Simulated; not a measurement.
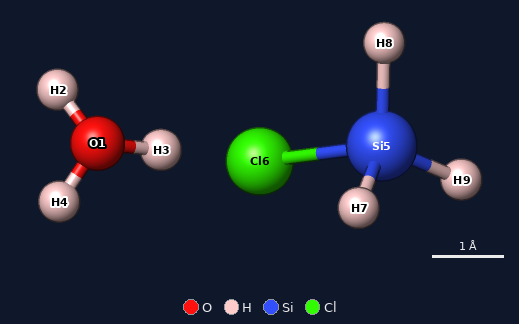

The structure as given in the input (ball-and-stick view, seen on its broad side; atoms are numbered from 1 in the order of the input). Bond lengths as drawn: Cl–Si 2.19 Å, H–O 0.99 to 1.11 Å and H–Si 1.49 Å.

Run report: SiH6ClO (charge +1), geometry relaxation

The run: geometry relaxation of SiH6ClO, charge +1, SMILES [OH3+].[SiH3]Cl. Method and program: RKS PBE0-D4/def2-TZVP.

Figures and captions count atoms from 1; the log counts them from 0 in places.

**Log**
```
Functional definition: PBE0
  name "PBE0"
  cite "Adamo & Barone, J. Chem. Phys. 110, 6158 (1999) doi:10.1063/1.478522"
  cite "Perdew, Burke & Ernzerhof, Phys. Rev. Lett. 77, 3865 (1996) doi:10.1103/PhysRevLett.77.3865"
  parent pbe
  parameter a = 0.25
  parameter kappa = 0.804
  parameter beta = 0.06672455060314922
  exchange = (1 - a)*pbe_x(kappa = kappa, mu = beta*pi^2/3) + a*exact_x
  correlation = pbe_c(beta = beta)
951 factors; their error is unknown
mean field evaluation 1: about -22523.4517 eV, gradient 6.6e1 eV
mean field evaluation 2: about -22518.3391 eV, gradient 8.4e1 eV
mean field evaluation 4: about -22530.0095 eV, gradient 2.9e0 eV
mean field evaluation 8: about -22530.0272 eV, gradient 1.2e-1 eV
mean field evaluation 16: about -22530.0981 eV, gradient 8.9e-5 eV
mean field -22530.09810684 eV, -827.9658339773 hartree, gradient 1.5e-5 eV, S^2 0.000000; 0 other end points of the search recorded, 0 dependent functions left out
the calculation of the forces begins
reference -22530.09813863 eV, -827.9658351456 hartree; 22, 22 occupied and 119, 119 virtual orbitals, 951 factors
relax step   1: F+E_penalty+E_count = -22530.19094932 eV  Δ(F+E_penalty+E_count) = +0.000e0 eV  max|allowed force component| = 5.093e-1 eV/Å  Δτ_max = 0.0000 Å  (26 SCF iters, accepted)
these checks for a lower state are left out or cut short: starts, cluster_reference, orbital_swaps, neighbouring_geometries, increment
951 factors; their error is unknown
mean field -22530.12678520 eV, -827.9668878877 hartree, gradient 1.2e-5 eV, S^2 0.000000; 0 other end points of the search recorded, 0 dependent functions left out
the calculation of the forces begins
reference -22530.12681675 eV, -827.9668890470 hartree; 22, 22 occupied and 119, 119 virtual orbitals, 951 factors
relax step   2: F+E_penalty+E_count = -22530.22010562 eV  Δ(F+E_penalty+E_count) = -2.916e-2 eV  max|allowed force component| = 2.322e-1 eV/Å  Δτ_max = 0.0281 Å  (28 SCF iters, accepted)
these checks for a lower state are left out or cut short: starts, cluster_reference, orbital_swaps, neighbouring_geometries, increment
951 factors; their error is unknown
mean field evaluation 32: about -22530.1325 eV, gradient 1.2e-5 eV
mean field -22530.13246227 eV, -827.9670965161 hartree, gradient 1.2e-5 eV, S^2 0.000000; 0 other end points of the search recorded, 0 dependent functions left out
the calculation of the forces begins
reference -22530.13249370 eV, -827.9670976713 hartree; 22, 22 occupied and 119, 119 virtual orbitals, 951 factors
relax step   3: F+E_penalty+E_count = -22530.22586208 eV  Δ(F+E_penalty+E_count) = -5.756e-3 eV  max|allowed force component| = 1.221e-1 eV/Å  Δτ_max = 0.0126 Å  (28 SCF iters, accepted)
these checks for a lower state are left out or cut short: starts, cluster_reference, orbital_swaps, neighbouring_geometries, increment
951 factors; their error is unknown
mean field -22530.13544091 eV, -827.9672059792 hartree, gradient 1.2e-5 eV, S^2 0.000000; 0 other end points of the search recorded, 0 dependent functions left out
the calculation of the forces begins
reference -22530.13547233 eV, -827.9672071339 hartree; 22, 22 occupied and 119, 119 virtual orbitals, 951 factors
relax step   4: F+E_penalty+E_count = -22530.22842996 eV  Δ(F+E_penalty+E_count) = -2.568e-3 eV  max|allowed force component| = 6.935e-2 eV/Å  Δτ_max = 0.0187 Å  (28 SCF iters, accepted)
these checks for a lower state are left out or cut short: starts, cluster_reference, orbital_swaps, neighbouring_geometries, increment
951 factors; their error is unknown
mean field -22530.13596547 eV, -827.9672252564 hartree, gradient 1.2e-5 eV, S^2 0.000000; 0 other end points of the search recorded, 0 dependent functions left out
the calculation of the forces begins
reference -22530.13599689 eV, -827.9672264109 hartree; 22, 22 occupied and 119, 119 virtual orbitals, 951 factors
relax step   5: F+E_penalty+E_count = -22530.22889459 eV  Δ(F+E_penalty+E_count) = -4.646e-4 eV  max|allowed force component| = 8.832e-2 eV/Å  Δτ_max = 0.0079 Å  (29 SCF iters, accepted)
these checks for a lower state are left out or cut short: starts, cluster_reference, orbital_swaps, neighbouring_geometries, increment
951 factors; their error is unknown
mean field -22530.13613990 eV, -827.9672316666 hartree, gradient 1.2e-5 eV, S^2 0.000000; 0 other end points of the search recorded, 0 dependent functions left out
the calculation of the forces begins
reference -22530.13617133 eV, -827.9672328214 hartree; 22, 22 occupied and 119, 119 virtual orbitals, 951 factors
relax step   6: F+E_penalty+E_count = -22530.22901971 eV  Δ(F+E_penalty+E_count) = -1.251e-4 eV  max|allowed force component| = 4.309e-3 eV/Å  Δτ_max = 0.0036 Å  (29 SCF iters, accepted)
951 factors; their error is unknown
mean field evaluation 64: about -22530.1360 eV, gradient 3.2e-1 eV
```

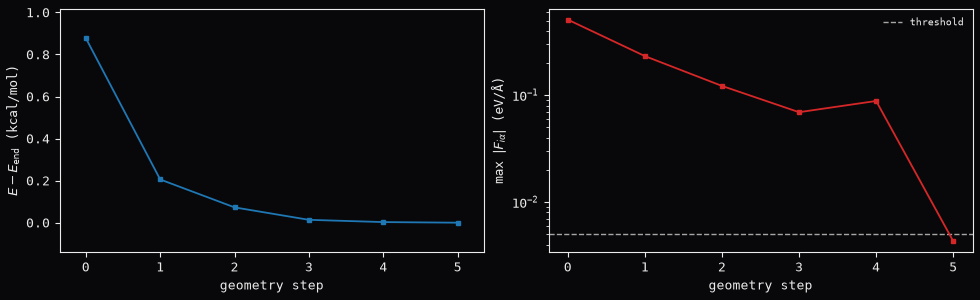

Progress of the relaxation, step by step (the first geometry is step 0 here and step 1 in the log).

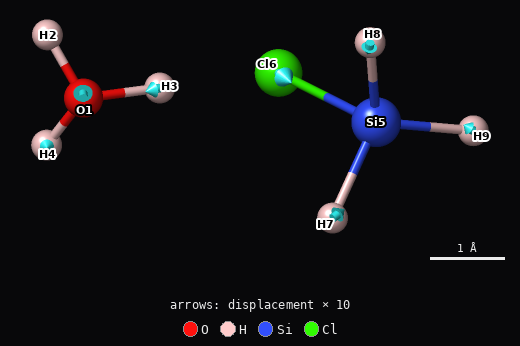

The starting structure with the displacements as teal arrows, magnified 10 times (ball-and-stick view, seen at a tilt). The two geometries are laid on each other by the best rigid fit. The atom that moves furthest after the best rigid fit is Cl6 (0.039 Å). By element the largest moves are Cl 0.039 Å, O 0.034 Å, H 0.024 Å, Si 0.006 Å. Among the contacts that change: Si5–Cl6 2.192 → 2.149 Å, O1–H3 1.105 → 1.072 Å, Si5–H7 1.493 → 1.475 Å, O1–H2 0.986 → 0.972 Å. Among the angles that change: H2–O1–H4 108.7° → 110.8°. Over 5 geometry steps the energy falls by 0.88 kcal/mol. The largest force component goes from 0.51 to 0.0043 eV/Å. (Atoms are counted from 1 in the order of the input.)

```
mean field -22530.13613990 eV, -827.9672316666 hartree, gradient 8.4e-5 eV, S^2 0.000000; 1 other end points of the search recorded, 0 dependent functions left out
the calculation of the forces begins
reference -22530.13617133 eV, -827.9672328214 hartree; 22, 22 occupied and 119, 119 virtual orbitals, 951 factors
Total energy: -22530.22905114 eV, -827.9706460915 hartree
Atom 0 at    -0.251338     0.699869    -2.011386 Å, force     0.001698    -0.001380     0.000550 eV/Å
Atom 1 at     0.461129     1.137308    -2.507472 Å, force    -0.002774    -0.000597    -0.003030 eV/Å
Atom 2 at     0.112186     0.034124    -1.253335 Å, force    -0.000912     0.000739     0.003046 eV/Å
Atom 3 at    -0.885180     0.278418    -2.616083 Å, force     0.001923     0.002614    -0.002822 eV/Å
Atom 4 at     0.046190    -0.356535     1.871318 Å, force    -0.001155     0.001659     0.004309 eV/Å
Atom 5 at     0.717879    -1.078005    -0.038252 Å, force     0.000779    -0.001903    -0.002446 eV/Å
Atom 6 at    -1.382881    -0.056454     1.665269 Å, force    -0.000112    -0.000667     0.000588 eV/Å
Atom 7 at     0.868713     0.838712     2.128945 Å, force    -0.000055    -0.000312    -0.000054 eV/Å
Atom 8 at     0.313301    -1.497636     2.760996 Å, force     0.000610    -0.000152    -0.000140 eV/Å
Dipole moment:    -0.295424     0.625235    -1.210641 e Å
```

**Trajectory as extended XYZ (Å, eV, eV/Å), 6 frames, from step=1 to step=6**
```
9
Properties=species:S:1:pos:R:3:forces:R:3 step=1 energy=-22530.19095
O    -0.2722    0.7218   -1.9954    0.3125  -0.4078  -0.5093
H     0.4575    1.1421   -2.5083   -0.4600  -0.2115   0.3490
H     0.1232    0.0172   -1.2411   -0.1520   0.2546  -0.1971
H    -0.8782    0.2643   -2.6244    0.3272   0.3111   0.4140
Si    0.0450   -0.3517    1.8738    0.0305  -0.0466  -0.1014
Cl    0.7337   -1.0961   -0.0694   -0.1713   0.2199   0.3408
H    -1.3998   -0.0423    1.6571    0.3415  -0.0849   0.0214
H     0.8817    0.8557    2.1372   -0.1770  -0.2914  -0.0936
H     0.3091   -1.5113    2.7707   -0.0514   0.2565  -0.2239
9
Properties=species:S:1:pos:R:3:forces:R:3 step=2 energy=-22530.22011
O    -0.2669    0.7139   -1.9887    0.1610  -0.2322  -0.1548
H     0.4568    1.1315   -2.4938   -0.1381  -0.0286   0.1248
H     0.1155    0.0259   -1.2259   -0.0955   0.1668  -0.1346
H    -0.8717    0.2629   -2.6085    0.0648   0.1091   0.1405
Si    0.0418   -0.3487    1.8707    0.0528  -0.0469  -0.1561
Cl    0.7211   -1.0763   -0.0540   -0.0299   0.0218   0.1344
H    -1.3876   -0.0495    1.6391    0.0786  -0.0055   0.0523
H     0.8806    0.8436    2.1124   -0.0685  -0.0636   0.0206
H     0.3104   -1.5036    2.7486   -0.0252   0.0792  -0.0271
9
Properties=species:S:1:pos:R:3:forces:R:3 step=3 energy=-22530.22586
O    -0.2607    0.7053   -1.9917    0.0698  -0.1221   0.0407
H     0.4544    1.1336   -2.4907    0.0308   0.0535   0.0017
H     0.1164    0.0232   -1.2323   -0.0642   0.1160  -0.0914
H    -0.8738    0.2688   -2.6061   -0.0602  -0.0018  -0.0058
Si    0.0449   -0.3512    1.8603    0.0160  -0.0184  -0.0313
Cl    0.7205   -1.0763   -0.0531    0.0132  -0.0330   0.0760
H    -1.3807   -0.0485    1.6497   -0.0349   0.0059  -0.0102
H     0.8709    0.8391    2.1182    0.0216   0.0289   0.0018
H     0.3082   -1.4942    2.7456    0.0079  -0.0290   0.0185
9
Properties=species:S:1:pos:R:3:forces:R:3 step=4 energy=-22530.22843
O    -0.2559    0.7022   -2.0043    0.0568  -0.0692   0.0693
H     0.4553    1.1392   -2.5013    0.0337   0.0326  -0.0064
H     0.1157    0.0278   -1.2505   -0.0301   0.0500  -0.0239
H    -0.8805    0.2760   -2.6137   -0.0552  -0.0230  -0.0254
Si    0.0452   -0.3535    1.8689    0.0146  -0.0164  -0.0235
Cl    0.7207   -1.0826   -0.0382   -0.0092   0.0214  -0.0175
H    -1.3821   -0.0517    1.6585   -0.0138   0.0020   0.0008
H     0.8700    0.8392    2.1267    0.0065   0.0123   0.0017
H     0.3116   -1.4968    2.7539   -0.0033  -0.0098   0.0248
9
Properties=species:S:1:pos:R:3:forces:R:3 step=5 energy=-22530.22890
O    -0.2519    0.6990   -2.0086   -0.0244   0.0267  -0.0883
H     0.4594    1.1393   -2.5050   -0.0182  -0.0110   0.0156
H     0.1127    0.0342   -1.2540    0.0119  -0.0244   0.0340
H    -0.8847    0.2765   -2.6152    0.0255   0.0184   0.0276
Si    0.0465   -0.3565    1.8699   -0.0019   0.0043   0.0078
Cl    0.7185   -1.0787   -0.0382    0.0093  -0.0129  -0.0004
H    -1.3820   -0.0552    1.6620   -0.0026   0.0003   0.0023
H     0.8698    0.8381    2.1281    0.0002   0.0016   0.0002
H     0.3117   -1.4968    2.7610    0.0003  -0.0031   0.0013
9
Properties=species:S:1:pos:R:3:forces:R:3 step=6 energy=-22530.22902
O    -0.2513    0.6999   -2.0114    0.0017  -0.0014   0.0006
H     0.4611    1.1373   -2.5075   -0.0028  -0.0006  -0.0030
H     0.1122    0.0341   -1.2533   -0.0009   0.0007   0.0030
H    -0.8852    0.2784   -2.6161    0.0019   0.0026  -0.0028
Si    0.0462   -0.3565    1.8713   -0.0012   0.0017   0.0043
Cl    0.7179   -1.0780   -0.0383    0.0008  -0.0019  -0.0024
H    -1.3829   -0.0565    1.6653   -0.0001  -0.0007   0.0006
H     0.8687    0.8387    2.1289   -0.0001  -0.0003  -0.0001
H     0.3133   -1.4976    2.7610    0.0006  -0.0002  -0.0001
```

The run was set up as follows.

**Input**
```yaml
crystal:
  periodic: [false, false, false]
  atoms:
    - {symbol: O, position_ang: [-0.272228, 0.721841, -1.995407]}
    - {symbol: H, position_ang: [0.457510, 1.142129, -2.508333]}
    - {symbol: H, position_ang: [0.123242, 0.017226, -1.241131]}
    - {symbol: H, position_ang: [-0.878158, 0.264287, -2.624414]}
    - {symbol: Si, position_ang: [0.045008, -0.351652, 1.873785]}
    - {symbol: Cl, position_ang: [0.733707, -1.096118, -0.069383]}
    - {symbol: H, position_ang: [-1.399842, -0.042311, 1.657051]}
    - {symbol: H, position_ang: [0.881652, 0.855654, 2.137176]}
    - {symbol: H, position_ang: [0.309109, -1.511256, 2.770655]}
basis:
  gaussian: {orbitals: def2-TZVP}
total_charge: 1
hamiltonian: {xc: pbe0, dispersion: d4}
relax: {f_tol: 0.005, max_steps: 200}
```

Launch command:
```bash
dft run in.yaml --threads 4 --pin off --events-out ev --progress --plain --max-ram 9574MiB
```

**Key numbers**

| quantity | value |
| --- | --- |
| outcome | converged |
| total energy | −22530.2291 eV |
| mean-field energy | −22530.1362 eV |
| dispersion energy | −0.0929 eV |
| SCF solution under orbital rotations | stable |
| largest force (length of the vector) at the end | 0.005 eV/Å |
| hardware | 4 threads of Arm Neoverse V1, 23 GiB of memory available, shared host |
| wall time | 9.5 s (CPU time 34 s) |
| peak memory | 0.28 GiB |
